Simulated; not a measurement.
# SnTe, mode at q = (0.25, -0.5, -0.25) of 35.6i cm⁻¹, pattern of space group no. 121: energy from the parent against largest atomic shift, fitted and tested on a withheld row

System: SnTe, mode at q = (0.25, -0.5, -0.25) of 35.6i cm⁻¹, pattern of space group no. 121, 4 Sn and 4 Te in the cell. Cell as run: a = 7.083, b = 7.083, c = 8.675 Å, angles 65.9, 65.9, 90.0°, 8 atoms. From the study “What SnTe (F-43m) distorts into”.

Method: DFT PBEsol, scalar-relativistic, plane waves, PAW; PAW set soft_1. Settings shared by all rows: cutoff 420 eV, Methfessel-Paxton occupations, smearing width 0.2 eV. Each path keeps the symmetry of its pattern, so a lower phase may lie along a pattern not tried. Spin-orbit coupling is left out, which can matter for the heavy elements here. A phonon run warned that its eigensolver left some bands unconverged in a pass.

Computed values, one withheld:

| largest atomic shift (Å) | energy from the parent (meV/atom) |
| --- | --- |
| 0 | 0.00 |
| 0.04 | -0.15 |
| 0.08 | -0.59 |
| 0.14 | ? |
| 0.22 | -4.10 |
| 0.32 | -7.75 |
| 0.45 | -12.04 |
| 0.6 | -13.06 |

Choose a law, fit it, and give the withheld energy from the parent (largest atomic shift = 0.14 Å).

**Law.** Measured from the parent, where it is zero, the energy is expanded in even powers of the amplitude, as for a mode whose two signs are alike. In symbols, E = c2 u² + c4 u⁴ + c6 u⁶, with energy from the parent in meV/atom.

**Fit.** Least squares on 6 rows gives c2 = -93.3363, c4 = 178.555 and c6 = -55.7164.

| largest atomic shift (Å) | computed | fit | computed − fit |
| --- | --- | --- | --- |
| 0.04 | -0.15 | -0.149 | -0.001 |
| 0.08 | -0.59 | -0.590 | 0.000 |
| 0.22 | -4.10 | -4.106 | 0.006 |
| 0.32 | -7.75 | -7.745 | -0.005 |
| 0.45 | -12.04 | -12.041 | 0.001 |
| 0.6 | -13.06 | -13.060 | 0.000 |

The quadratic term is negative, so the parent is unstable along this mode; the fit's minimum lies at u = 0.552 Å, 13.4 meV/atom down.

**Prediction.** At largest atomic shift = 0.14 Å the law predicts -1.761 meV/atom. The computed value is -1.76 meV/atom, within one unit of its last digit of the prediction. The row lies between fitted rows, so this is an interpolation. The miss is of the size of the rounding of the printed values.

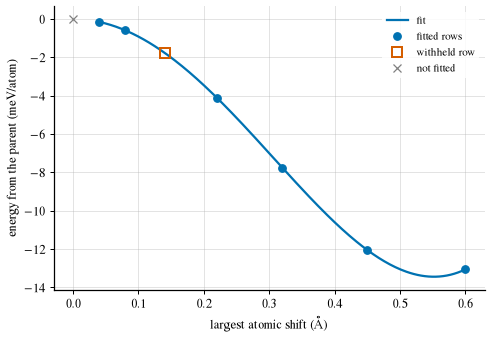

The rows, the fitted law and the withheld row.

Wall times in the study that this comes from, which may hold more runs than are used here (PBEsol, SnTe, cutoff 420 eV), all on 4 threads of Intel Xeon 6975P-C (Granite Rapids), shared host:

| run | atoms | k-mesh | q-mesh | runs | wall time |
| --- | --- | --- | --- | --- | --- |
| SCF | 2 | 4×4×4 | – | 1 | 1.7 s |
| cell relaxation | 2 | 8×8×8 | – | 1 | 6.3 s |
| cell relaxation | 2 | 10×10×10 | – | 1 | 8 s |
| cell relaxation | 2 | 12×12×12 | – | 1 | 7.1 s |
| DFPT phonons | 2 | 12×12×12 | – | 1 | 21 s |
| DFPT phonons | 2 | 12×12×12 | 4×4×4 | 3 | 5.6 to 7.4 min each |
| SCF | 2 | 12×12×12 | – | 2 | 1.9 to 3 s each |
| SCF | 4 | 8×8×6 | – | 24 | 4.3 to 15 s each |
| cell relaxation | 4 | 8×8×6 | – | 3 | 93 s to 2.7 min each |
| cell relaxation | 2 | 10×12×12 | – | 1 | 19 s |
| DFPT phonons | 2 | 10×12×12 | – | 1 | 23 s |
| cell relaxation | 4 | 12×12×6 | – | 2 | 13 s each |
| DFPT phonons | 4 | 12×12×6 | – | 2 | 71 to 72 s each |
| SCF | 8 | 6×6×6 | – | 8 | 8 to 8.7 s each |

[Hosts, paths, dates, database ids (printed as entryN), source tags and the programs' standing remarks are cut or masked in the printed files.]
